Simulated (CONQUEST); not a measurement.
ZrB: single-point calculation

The run: single-point calculation of ZrB (Fm-3m, 4 atoms in the cell). Method and program: Kohn-Sham DFT of a periodic cell, PBE, PseudoDojo NC PBE, no spin polarisation (CONQUEST 1.3).

The structure derives from an entry of the Crystallography Open Database.

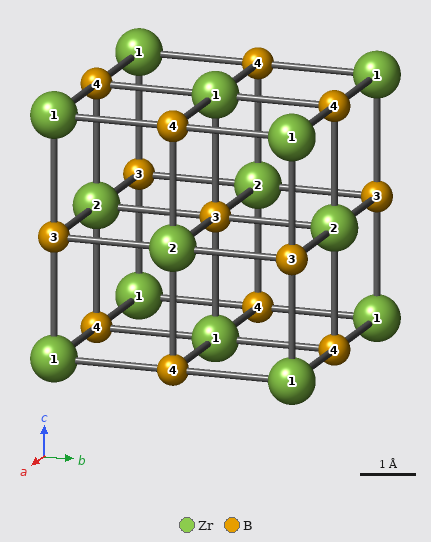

Fig. 1: The structure as given in the input (ball-and-stick view of the cell 2 times as large as that of the calculation, set on its symmetry axes, seen slightly off an axis; atoms are numbered from 1 in the order of the input). Near neighbours in the crystal (not all of them lie inside the picture): Zr has 6 B at 2.33 Å; B has 6 Zr at 2.33 Å.

Input file
```
IO.Title ZrB
IO.Coordinates coords.dat
IO.FractionalAtomicCoords T
IO.Iprint 2
IO.Iprint_init 1
General.NumberOfSpecies 2
General.PseudopotentialType hamann
AtomMove.TypeOfRun static
AtomMove.FullStress T
Grid.GridCutoff 120
DM.SolutionMethod diagon
Diag.MPMesh T
Diag.GammaCentred T
Diag.MPMeshX 8
Diag.MPMeshY 8
Diag.MPMeshZ 6
Diag.kT 0.00183747
minE.SCTolerance 1e-6
SC.MaxIters 100
IO.AtomChargeOutput T
IO.DumpChargeDensity T
IO.DumpTotPot T
%block ChemicalSpeciesLabel
1 91.220 Zr
2 10.810 B
%endblock
```

Launch command:
```bash
Conquest
```

Output
```
Simulation cell dimensions:     6.2135 a0 x     6.2135 a0 x     8.7872 a0

      Atomic coordinates (a0)
         Atom         X         Y         Z  Species
            1    0.0000    0.0000    0.0000        1
            2    3.1068    3.1068    4.3936        1
            3    0.0000    0.0000    4.3936        2
            4    3.1068    3.1068    0.0000        2

         Monkhorst-Pack mesh:   8 x   8 x   6 gamma-centred
        This calculation includes non-local pseudopotentials,
         with a maximum core radius of      8.21534024

    Job title: ZrB
    Job to be run: static calculation

    Ground state search:
      Support functions represented with PAO basis
      1:1 PAO to SF mapping
      Non-spin-polarised electrons
      Solving for the K matrix using diagonalisation
      Using Fermi-Dirac smearing

    Integration grid size:     32 x   32 x   48

    Integration grid spacing:  0.194 a0 x 0.194 a0 x 0.183 a0

    Number of species:  2
    --------------------------------------------------------
    |   #  mass (au)  Charge (e)  SF Rad (a0)  NSF  Label  |
    --------------------------------------------------------
    |   1     91.220      12.000        8.544   19  Zr     |
    |   2     10.810       3.000        7.184   13  B      |
    --------------------------------------------------------
          SCF tolerance:                 0.00000100
          SCF iterations:               100

    The functional used will be GGA PBE96

           radial cut-off to be used is taken to be max PAO cut-off radius for this species:    8.215340

           greatest ang. mom. for making density from PAOs:  2

           radial cut-off to be used is taken to be max PAO cut-off radius for this species:    6.814252

           greatest ang. mom. for making density from PAOs:  2
    Minimum blocs/proc is      768. Maximum blocs/proc is      768
    set_atom_dens: In set_atomic_density, electrons :      30.000000000000
 matrix_size & matrix_size_padH =           64          64

    Screened ion int: energy:     -75.298865966733 Ha

    new_SC_potl: Starting.  Tolerance:  0.10000E-05

    PulayMixSC: Starting Pulay mixing, A_up =  0.500 A_dn =  0.500
    PulayMixSC: Spin non-polarised calculation.
          Harris-Foulkes Energy            :      -107.177393547626281 Ha
          GroundState Energy (E-(1/2)TS)   :      -107.177720045541221 Ha
          Free Energy (E-TS)               :      -107.178046543456176 Ha
          DFT Total Energy                 :      -107.033757217516211 Ha
          Total number of electrons        :        30.000000000000526
    PulayMixSC: Pulay iteration     1 residual:              0.51138E-02
          Harris-Foulkes Energy            :      -107.124547028775666 Ha
          GroundState Energy (E-(1/2)TS)   :      -107.124856506029744 Ha
          Free Energy (E-TS)               :      -107.125165983283821 Ha
          DFT Total Energy                 :      -107.115409765136292 Ha
          Total number of electrons        :        30.000007496649349
    PulayMixSC: Pulay iteration     2 residual:              0.14989E-02
          Harris-Foulkes Energy            :      -107.120882391972515 Ha
          GroundState Energy (E-(1/2)TS)   :      -107.121207958159161 Ha
          Free Energy (E-TS)               :      -107.121533524345807 Ha
          DFT Total Energy                 :      -107.120942904016474 Ha
          Total number of electrons        :        30.000010234140305
    PulayMixSC: Pulay iteration     3 residual:              0.41420E-03
          Harris-Foulkes Energy            :      -107.120943120628681 Ha
          GroundState Energy (E-(1/2)TS)   :      -107.121269915724980 Ha
          Free Energy (E-TS)               :      -107.121596710821294 Ha
          DFT Total Energy                 :      -107.120942812895180 Ha
          Total number of electrons        :        30.000014508694768
    PulayMixSC: Pulay iteration     4 residual:              0.13930E-04
          Harris-Foulkes Energy            :      -107.120943009337225 Ha
          GroundState Energy (E-(1/2)TS)   :      -107.121269630118292 Ha
          Free Energy (E-TS)               :      -107.121596250899344 Ha
          DFT Total Energy                 :      -107.120942965435120 Ha
          Total number of electrons        :        30.000015692826455
    PulayMixSC: Pulay iteration     5 residual:              0.44447E-05
          Harris-Foulkes Energy            :      -107.120943376203741 Ha
          GroundState Energy (E-(1/2)TS)   :      -107.121269897543655 Ha
          Free Energy (E-TS)               :      -107.121596418883570 Ha
          DFT Total Energy                 :      -107.120943376201623 Ha
          Total number of electrons        :        30.000016202596751
    PulayMixSC: Pulay iteration     6 residual:              0.46103E-06
    PulayMixSC: Reached SCF tolerance of  0.46103E-06 after      6 iterations
      | Number of electrons      =        30.000016
      |* band energy as 2Tr[K.H] =       -29.534996209869828 Ha
      |  screened ion-ion energy =       -75.298865966732549 Ha
      |  Ha correction           =         0.642646398982282 Ha
      |  XC correction           =        -2.929726606062039 Ha
      | GS Energy as E-(1/2)TS   =      -107.121269897543655 Ha
      | Free Energy as E-TS      =      -107.121596418883570 Ha
      |* Harris-Foulkes energy   =      -107.120943376203741 Ha
      |* DFT total energy        =      -107.120943376201623 Ha
      |  estimated accuracy      =        -0.000000000002117 Ha

    force: Forces on atoms (Ha/a0)
    force:  Atom   X              Y              Z
    force:     1  -0.0000000000  -0.0000000000  -0.0000000000
    force:     2   0.0000000000  -0.0000000000   0.0000000000
    force:     3  -0.0000000000  -0.0000000000   0.0000000000
    force:     4  -0.0000000000  -0.0000000000  -0.0000000000

    force: Maximum force :        0.00000000(Ha/a0) on atom         2 in z direction
    force: Force Residual:        0.00000000 Ha/a0
    force: Total stress:        -36.23703197     0.00000000     0.00000000 GPa
                             0.00000000   -36.23703197     0.00000000
                             0.00000000     0.00000000   -36.43214124
    force: Average pressure:     36.30206839 GPa

    force: Finished force
    get_E_and_F: Change in energy during last step of electronic optimisation: -0.36687E-06

    BIBLIOGRAPHY: Please consider citing the following references in the conquest.bib file

    CONQUEST:         Bowler2002pt, Miyazaki2004, Nakata2020
    Basis:            Bowler2019
    DM:               Bowler:2006xr
    Pseudopotentials: Hamann2013, Bowler2019
    XC functional:    Perdew1996
```

File coords.dat
```
    6.2135074324     0.0000000000     0.0000000000
    0.0000000000     6.2135074324     0.0000000000
    0.0000000000     0.0000000000     8.7872264795
4
  0.0000000000   0.0000000000   0.0000000000 1 T T T
  0.5000000000   0.5000000000   0.5000000000 1 T T T
  0.0000000000   0.0000000000   0.5000000000 2 T T T
  0.5000000000   0.5000000000   0.0000000000 2 T T T
```

Results in brief

| quantity | value |
| --- | --- |
| outcome | converged |
| space group (tolerance 0.01 Å) | Fm-3m (225) |
| electrons treated | 30 |
| free energy | −2914.9271 eV |
| Fermi energy | −9.404 eV |
| gap on the k-point mesh | none (metallic) |
| pressure | 36.30 GPa |
| largest force (length of the vector) | under 0.001 eV/Å |
| hardware | 1 thread of AMD EPYC (Zen 4), 16 GiB of memory available, shared host |
| wall time | 2.3 min |
| peak memory | 0.84 GiB |

The cell is under a pressure of 36 GPa at this level, so it is not at its equilibrium volume.
